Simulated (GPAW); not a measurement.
# CuO (Tenorite): optical spectrum from first principles

Aim: the dielectric function of CuO (Tenorite), and the optical constants that follow from it.

Method: DFT, PBE, plane-wave PAW (GPAW data sets), scalar-relativistic, RPA, optical limit, in GPAW 26.7.0.

### 1. The structure

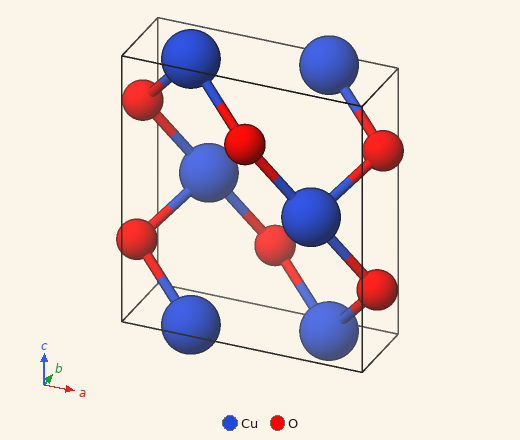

The starting structure, seen slightly off an axis (copper blue, oxygen red). This picture shows the conventional cell, with its axes. Some periodic images of atoms are drawn too.

Coordinates:

```cif
data_structure
_symmetry_space_group_name_H-M 'P 1'
_symmetry_Int_Tables_number 1
_cell_length_a 2.9005
_cell_length_b 2.9005
_cell_length_c 5.1288
_cell_angle_alpha 97.690
_cell_angle_beta 97.690
_cell_angle_gamma 72.315
_cell_volume 40.54
loop_
_atom_site_label
_atom_site_type_symbol
_atom_site_fract_x
_atom_site_fract_y
_atom_site_fract_z
_atom_site_occupancy
Cu1 Cu 0.50000 0.00000 0.50000 1
Cu2 Cu 0.00000 0.50000 0.00000 1
O3 O 0.41840 0.58160 0.75000 1
O4 O 0.58160 0.41840 0.25000 1
```

### 2. Bands for the response

The response needs many more empty bands than the density does.

This step: DFT, PBE, plane-wave PAW (GPAW data sets), scalar-relativistic, bands at fixed density (GPAW 26.7.0).

File nscf.py:

```python
from ase.dft.bandgap import bandgap
from gpaw import GPAW, FermiDirac

calc = GPAW('gs.gpw').fixed_density(kpts={'size': (11, 11, 6), 'gamma': True}, nbands=55, convergence={'bands': 49},
                                    occupations=FermiDirac(0.05), txt='nscf.txt')
print('gap (eV)', bandgap(calc, output=None)[0])
print('direct gap (eV)', bandgap(calc, direct=True, output=None)[0])
print('top band over the Fermi level (eV)', min(calc.get_eigenvalues(kpt=k)[48] for k in range(len(calc.get_ibz_k_points()))) - calc.get_fermi_level())
calc.write('full.gpw', mode='all')
```

The run is started by

```sh
OMP_NUM_THREADS=1 python nscf.py
```

Numbers of over 12 decimals in the logs are rounded to 6 here.

What it wrote:

```text
Diagonalizing LCAO Hamiltonian
Converting LCAO to pw mode
convergence criteria:
- Maximum integral of absolute [eigenst]ate change: 4e-08 eV^2 / valence electron
maximum number of iterations: 150

SCF iterations
|iter     |      energy | eigst |  dens |
|iter:   1||             | +3.41 |       |
|iter:   2||             | +2.11 |       |
|iter:   3||             | +0.93 |       |
|iter:   4||             | -0.37 |       |
|iter:   5||             | -1.33 |       |
|iter:   6||             | -2.41 |       |
|iter:   7||             | -3.26 |       |
|iter:   8||             | -4.29 |       |
|iter:   9||             | -5.13 |       |
|iter:  10||             | -6.11 |       |
|iter:  11||             | -6.91 |       |
|iter:  12||             | -7.57c|       |
SCF steps: 12
  __  _  _
 | _ |_)|_||  |
 |__||  | ||/\| - 26.7.0

Versions:
  Python: 3.12.14
  ASE:    3.29.0
  Numpy:  2.5.5
  Scipy:  1.18.1
  Libxc:  7.0.0

Input parameters:
  mode=PW(ecut=500.0),
  convergence={'bands': 49},
  gpts=array([15, 15, 27]),
  kpts=MonkhorstPack(size=(11, 11, 6), gamma=True),
  maxiter=150,
  nbands=55,
  occupations=Occupations(name='fermi-dirac', width=0.05, fixmagmom=False),
  parallel={},
  xc=XC(name='PBE')

--- standard output ---
gap (eV) 0.0
direct gap (eV) 0.0
top band over the Fermi level (eV) 41.299845
```

Elapsed: 10 min, on 1 thread of Arm Neoverse N1, shared host; peak memory 0.58 GiB.

This run has no spin polarisation, although Cu can carry a moment.

### 3. Dielectric function, RPA

Transitions between filled and empty bands, summed over the zone, give the optical response, so mesh, band count and broadening shape it.

The induced potential is part of this response.

This step: DFT, PBE, plane-wave PAW (GPAW data sets), scalar-relativistic, RPA, optical limit (GPAW 26.7.0).

File df.py:

```python
from gpaw.response.df import DielectricFunction

df = DielectricFunction('full.gpw', frequencies={'type': 'nonlinear', 'domega0': 0.03, 'omega2': 8},
                        ecut=50,
                        eta=0.15,
                        nbands=49,
                        rate=0.05,
                        txt='df.txt')
for direction in ['x', 'y', 'z']:
    df.get_dielectric_function(xc='RPA', direction=direction, filename=f'df_{direction}.csv')
```

The run is started by

```sh
OMP_NUM_THREADS=1 python df.py
```

What it wrote:

```text
Using integrator: PointIntegrator
NonLinearFrequencyDescriptor(from 0.000 to 65.392 eV, 498 points)
Nonperiodic BCs:  [False False False]
Using integrator: PointIntegrator
NonLinearFrequencyDescriptor(from 0.000 to 65.392 eV, 498 points)
Nonperiodic BCs:  [False False False]
Using integrator: PointIntegrator

Calculating chi0 body with:
    Ground state adapter containing:
    Number of spins: 1
    Number of kpoints: 726
    Number of irreducible kpoints: 364
    Number of completely occupied states: 16
    Number of partially occupied states: 18

    Linear response parametrization:
    q_c: [0.0, 0.0, 0.0]
    Number of frequency points: 498
    Planewave cutoff: 50.0
    Number of bands: 49
    Number of planewaves: 33
    Broadening (eta): 0.15

Integrating chi0 body.

Symmetries of q_c:
    Direct symmetries (Uq -> q): 2
    Indirect symmetries (TUq -> q): 0
In total 2 allowed symmetries.

364 groups of equivalent kpoints. 49.862259% reduction.

Integral kind: spectral function

Calculating chi0 optical extensions with:
    Ground state adapter containing:
    Number of spins: 1
    Number of kpoints: 726
    Number of irreducible kpoints: 364
    Number of completely occupied states: 16
    Number of partially occupied states: 18

    Linear response parametrization:
    Number of frequency points: 498
    Planewave cutoff: 50.0
    Number of bands: 49
    Number of planewaves: 33
    Broadening (eta): 0.15
Integrating chi0 head and wings.

Symmetries of q_c:
    Direct symmetries (Uq -> q): 2
    Indirect symmetries (TUq -> q): 0
In total 2 allowed symmetries.

364 groups of equivalent kpoints. 49.862259% reduction.

Integral kind: spectral function wings

Calculating drude chi0 with:
    Number of frequency points:498
    Plasma frequency decay rate: 0.05 eV

    Ground state adapter containing:
    Number of spins: 1
    Number of kpoints: 726
    Number of irreducible kpoints: 364
    Number of completely occupied states: 16
    Number of partially occupied states: 18

Symmetries of q_c:
    Direct symmetries (Uq -> q): 2
    Indirect symmetries (TUq -> q): 0
In total 2 allowed symmetries.

364 groups of equivalent kpoints. 49.862259% reduction.

Integral kind: intraband
Plasma frequency:
[[4.31-0.j   0.  +0.01j 0.  +3.49j]
 [0.  +0.01j 2.3 -0.j   0.  +0.j  ]
 [0.  +3.49j 0.  +0.j   4.65-0.j  ]]
```

Elapsed: 1.7 min, on 1 thread; peak memory 0.28 GiB.

Sum at mesh points, not converged in k. Im ε against photon energy; read off at these points:

```csv
photon energy (eV),E ∥ x,E ∥ y,E ∥ z
0.50,59.7,17.8,39.4
1.00,13.7,8.10,9.37
1.50,5.65,3.96,7.81
1.88,6.21,5.68,12.3
2.00,6.45,5.73,12.0
2.50,3.94,4.14,7.32
3.00,2.22,2.97,4.87
3.50,1.17,1.29,2.31
4.00,1.34,1.55,2.20
4.50,2.13,3.47,3.52
5.00,3.36,4.45,3.30
5.50,3.81,4.36,3.01
5.92,4.34,4.99,2.90
6.00,4.19,4.93,2.90
6.50,4.03,5.07,3.27
6.66,4.30,5.11,3.58
6.71,4.33,5.04,3.65
7.00,3.90,3.81,3.54
7.50,2.89,2.85,2.70
8.00,2.59,2.67,2.43
8.50,2.30,2.03,1.56
9.00,1.96,1.56,1.32
9.50,1.63,1.79,1.29
10.00,1.50,2.02,1.62
10.50,1.68,2.26,2.44
11.00,1.91,2.59,2.88
11.50,2.13,2.49,2.73
11.71,2.23,2.43,2.99
12.00,1.98,2.17,2.52
12.50,1.95,1.81,1.97
13.00,2.06,1.81,1.65
13.50,1.94,1.50,1.52
```

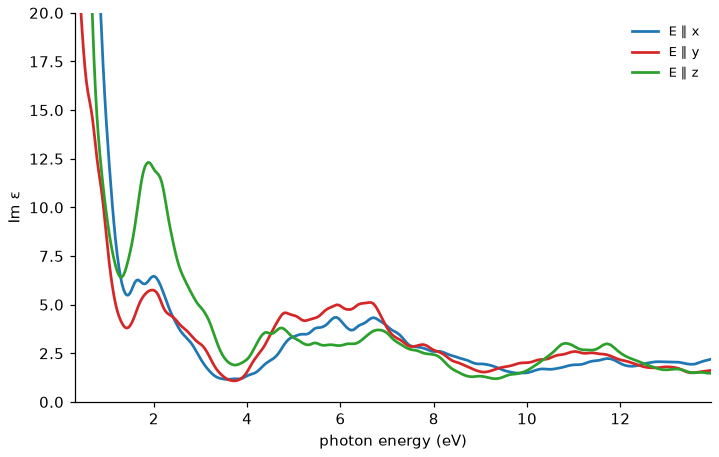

Im ε, plotted against photon energy. Below 1 eV the curve runs off the scale.

Values under 1 per cm are given as 1; sum at mesh points, not converged in k. The absorption coefficient by photon energy:

```csv
photon energy (eV),E ∥ x (1/cm),E ∥ y (1/cm),E ∥ z (1/cm)
1.01,5.1e5,2.4e5,4.3e5
1.99,4.5e5,2.7e5,5.2e5
3.02,4.1e5,2.8e5,5.9e5
3.98,1.7e5,1.4e5,3.1e5
4.98,4.2e5,5.2e5,5.6e5
6.02,7.1e5,7.6e5,5.8e5
6.99,9.1e5,9.8e5,8.7e5
8.03,8.3e5,8.7e5,8.4e5
9.02,7.7e5,6.0e5,5.2e5
10.03,6.1e5,7.2e5,5.5e5
11.03,7.8e5,1.0e6,1.1e6
12.02,9.6e5,1.1e6,1.3e6
13.00,1.1e6,1.1e6,1.0e6
```

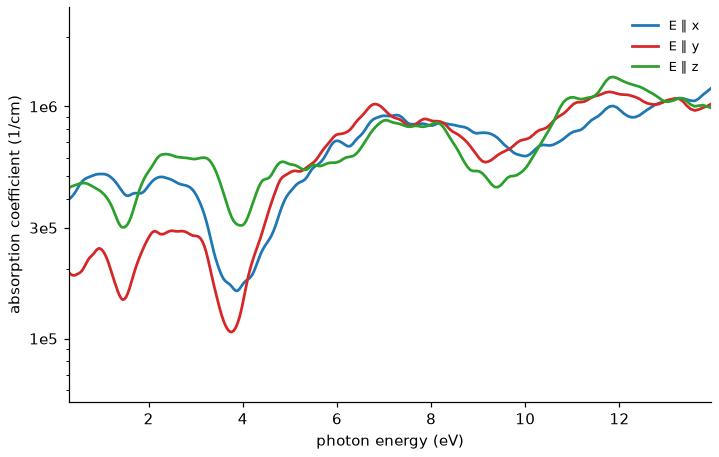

Absorption coefficient against photon energy.

The loss function −Im 1/ε at q → 0 has structure finer than the step of the table below, so its rows give means over 0.5 eV, whole bins alone (the curve runs from 0.305 to 14.0 eV). Peaks (eV: height): E ∥ x 3.34: 0.770, 9.48: 0.515; E ∥ y 1.28: 0.231, 3.22: 0.277, 8.83: 0.503, 13.43: 0.582; E ∥ z 3.72: 0.522, 8.64: 0.630, 13.51: 0.602.

Sum at mesh points, not converged in k. Loss function −Im 1/ε at q → 0 against energy loss; means over each step:

```csv
energy loss (eV),E ∥ x,E ∥ y,E ∥ z
1.0,0.0189,0.127,0.0309
1.5,0.0730,0.169,0.111
2.0,0.128,0.147,0.0828
2.5,0.183,0.199,0.111
3.0,0.382,0.248,0.168
3.5,0.565,0.161,0.361
4.0,0.197,0.0670,0.331
4.5,0.137,0.0889,0.230
5.0,0.152,0.132,0.275
5.5,0.167,0.142,0.285
6.0,0.197,0.162,0.273
6.5,0.207,0.181,0.247
7.0,0.249,0.259,0.280
7.5,0.327,0.328,0.358
8.0,0.365,0.365,0.417
8.5,0.416,0.463,0.590
9.0,0.464,0.458,0.495
9.5,0.501,0.341,0.327
10.0,0.414,0.316,0.247
10.5,0.363,0.306,0.233
11.0,0.338,0.323,0.292
11.5,0.340,0.364,0.317
12.0,0.401,0.436,0.390
12.5,0.380,0.505,0.502
13.0,0.391,0.506,0.560
13.5,0.405,0.557,0.584
```

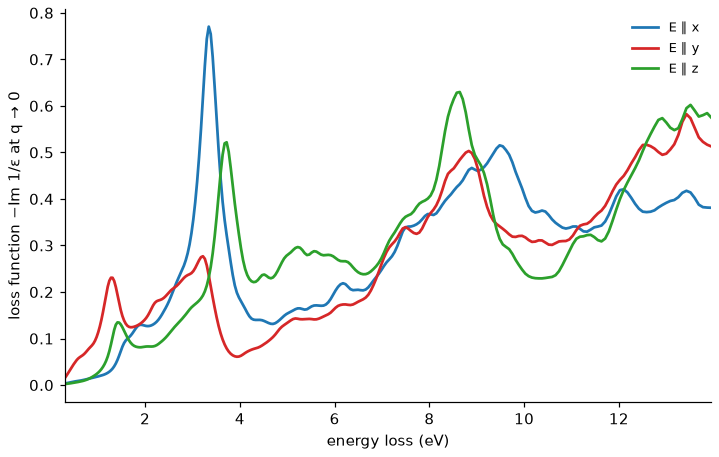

Loss function −Im 1/ε at q → 0 against energy loss.

Sum at mesh points, not converged in k. Table of Im ε, E ∥ x by photon energy; read off at these points:

```csv
photon energy (eV),without local fields,with local fields
0.50,60.1,59.7
1.00,13.8,13.7
1.50,5.71,5.65
2.00,6.53,6.45
2.50,3.95,3.94
3.00,2.23,2.22
3.50,1.20,1.17
4.00,1.39,1.34
4.50,2.20,2.13
5.00,3.57,3.36
5.50,4.03,3.81
5.87,4.62,4.34
5.92,4.62,4.34
6.00,4.45,4.19
6.50,4.44,4.03
6.66,4.61,4.30
7.00,3.92,3.90
7.50,2.84,2.89
8.00,2.56,2.59
8.50,2.26,2.30
9.00,1.97,1.96
9.50,1.72,1.63
10.00,1.58,1.50
10.50,1.82,1.68
11.00,2.19,1.91
11.50,2.43,2.13
11.71,2.54,2.23
12.00,2.21,1.98
12.50,2.21,1.95
13.00,2.30,2.06
13.50,2.13,1.94
```

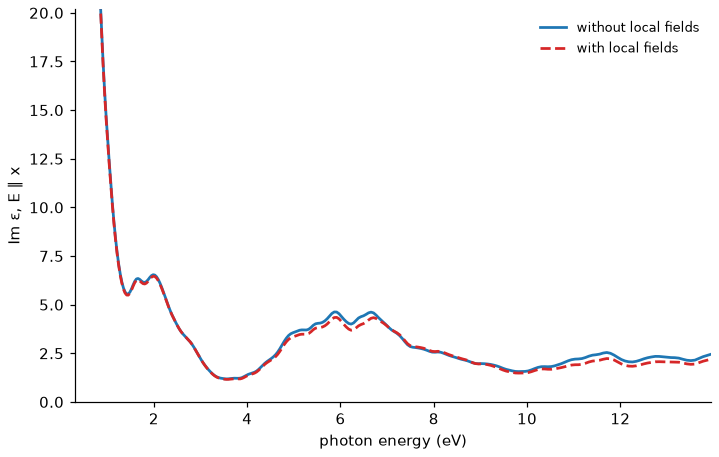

Im ε, E ∥ x, plotted against photon energy. Below 1 eV the curve runs off the scale.

The reflectivity at normal incidence has structure finer than the step of the table below, so its rows give means over 1 eV, whole bins alone (the curve runs from 0.305 to 14.0 eV). Peaks (eV: height): E ∥ x 6.9: 24.1; E ∥ y 2.0: 26.6, 6.8: 28.6, 11.8: 16.7; E ∥ z 2.3: 51.8, 7.0: 22.8, 11.9: 20.6.

Sum at mesh points, not converged in k. Reflectivity at normal incidence against photon energy; means over each step:

```csv
photon energy (eV),E ∥ x (%),E ∥ y (%),E ∥ z (%)
1,81.1,41.9,73.8
2,51.0,24.1,46.5
3,32.0,14.9,44.7
4,8.17,14.6,17.6
5,16.9,21.5,19.2
6,20.4,23.6,16.5
7,23.1,25.3,21.0
8,18.4,18.8,18.4
9,14.0,10.6,7.74
10,8.72,10.8,8.83
11,10.1,14.5,15.8
12,11.8,15.8,19.0
13,12.0,12.7,14.3
```

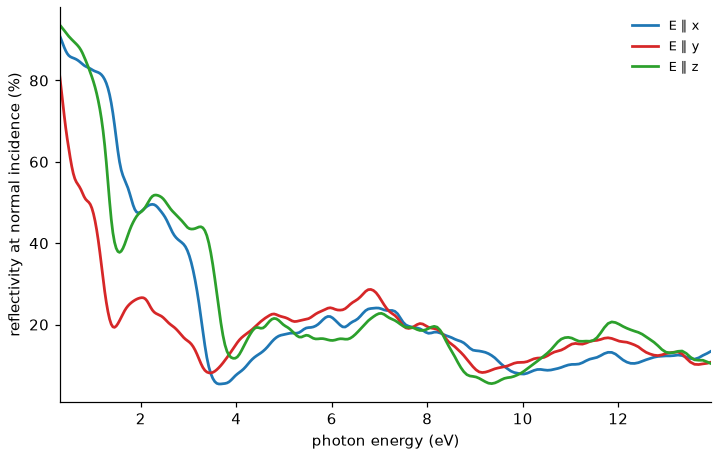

Reflectivity at normal incidence against photon energy.

From ε follow the optical constants at some laser and lamp lines:

```csv
wavelength (nm),n x,k x,R (%) x,1/α x,n y,k y,R (%) y,1/α y
1550,1.89,6.196,83.8,20 nm,2.16,2.818,51.8,44 nm
800,1.13,2.624,60.5,24 nm,2.12,0.989,20.8,64 nm
633,1.44,2.237,47.5,23 nm,2.18,1.322,26.4,38 nm
532,1.14,2.095,49.1,20 nm,1.87,1.197,22.7,35 nm
365,0.91,0.673,11.2,43 nm,1.58,0.484,8.3,60 nm
248,1.99,0.843,17.5,23 nm,2.17,1.024,21.8,19 nm
193,1.78,1.113,20.6,14 nm,1.90,1.329,25.3,12 nm
```

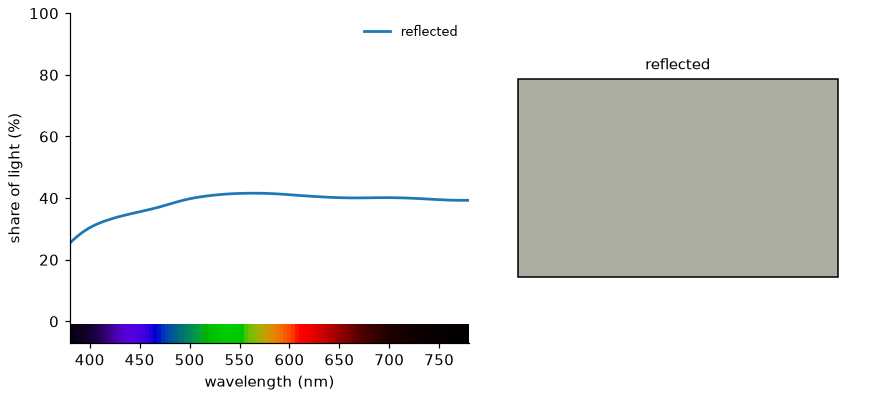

Light reflected across the visible range, with the colour that it makes of daylight (sRGB).

In reflection the computed colour is faintly yellow-green: x = 0.322, y = 0.346, luminous reflectivity 41 %.

### 4. What came out

At this level (PBE, RPA) CuO is a metal. The mesh is too coarse to trust the carriers' weight, the reflectivity or the colour to better than tens of per cent. In reflection the computed colour is faintly yellow-green: x = 0.322, y = 0.346, luminous reflectivity 41 %. The carriers' damping of 0.05 eV is typed, not computed; it shapes the response at the lowest energies. The run has no spin polarisation; magnetic order or correlation, untested here, could change the spectrum. In this version of GPAW the matrix elements of the optical limit are incomplete, which can lower ε − 1 by up to a tenth where first-row anions or d states rule, and shift it by more in d metals. GPAW's carrier term has the form −ωp²/(ω + i·rate)², which damps like twice the rate and fails at low energy, so the curves leave the lowest energies out. The sum runs over mesh points 0.21 Å⁻¹ apart with no interpolation, so peaks are partly noise of the mesh, and the Drude plasma energy, a sum over the Fermi surface, isn't converged.

[Machine, clock and banner lines and Python warnings are left out of the logs.]

[Logs are printed without paths, hosts, clocks, repeated set-up lines and the standing remarks that a program may print on its own settings, such as how far it seeks lower states.]

[Hosts, paths, dates, database ids (printed as entryN), source tags and the programs' standing remarks are cut or masked in the printed files.]
